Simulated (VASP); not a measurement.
# Density of states of Ta

Ta in the cubic space group Im3̄m, with a = 3.303 Å. Computed with PBEsol and spin–orbit coupling in VASP (14 × 14 × 14 k-points). Zero is the Fermi level.

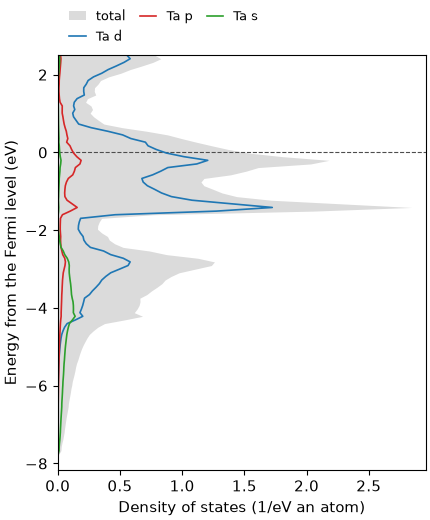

At the Fermi level there are 1.5 states per eV and atom; within 0.3 eV of it the states are mostly Ta d (about 55 %). The filled states reach without a break from zero down to about −7.7 eV and hold 5 electrons an atom; taken together they are mainly Ta d (about 50 %). The run's other 6 electrons an atom lie deeper. The curves by orbital and the shares of the total count only what lies inside spheres round the atoms; the rest lies between them.

The run (VASP, SCF and DOS, PBEsol, spin-orbit, Ta, 1 atom, k-mesh 14×14×14, cutoff 400 eV) took 28 s on 2 MPI ranks of AMD EPYC 7R43 (Zen 3), shared host.
